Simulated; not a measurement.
# MoP: how the functional changes the phonons

MoP, hexagonal, space group P6̄m2 (No. 187). Each set was computed at the lattice constants that its functional gives at zero pressure. Both runs share their settings: phonons from force constants that density-functional perturbation theory gave on 3 × 3 × 4 wavevectors.

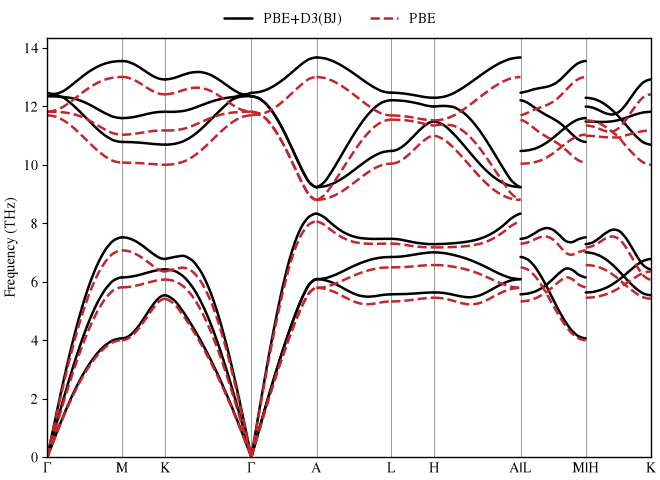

| functional | lattice constants | highest frequency on the path |
| --- | --- | --- |
| PBE+D3(BJ) | a = 3.199 Å and c = 3.175 Å | 13.67 THz |
| PBE | a = 3.241 Å and c = 3.195 Å | 13.01 THz |

The larger the cell, the lower the top of the spectrum: from PBE+D3(BJ) to PBE the volume grows by 3.3 % and the highest frequency falls by 4.9 %. At H the lowest branch lies at 5.63 THz (PBE+D3(BJ)) and 5.45 THz (PBE).

Wall times of the underlying runs (DFPT phonons, MoP, 2 atoms, k-mesh 15×15×12, cutoff 420 eV, q-mesh 3×3×4), on shared hosts:

| level | hardware | wall time |
| --- | --- | --- |
| PBE+D3(BJ) | 4 threads of Arm Neoverse V2 | 3.7 min |
| PBE | 4 threads of AMD EPYC 7R43 (Zen 3) | 6 min |
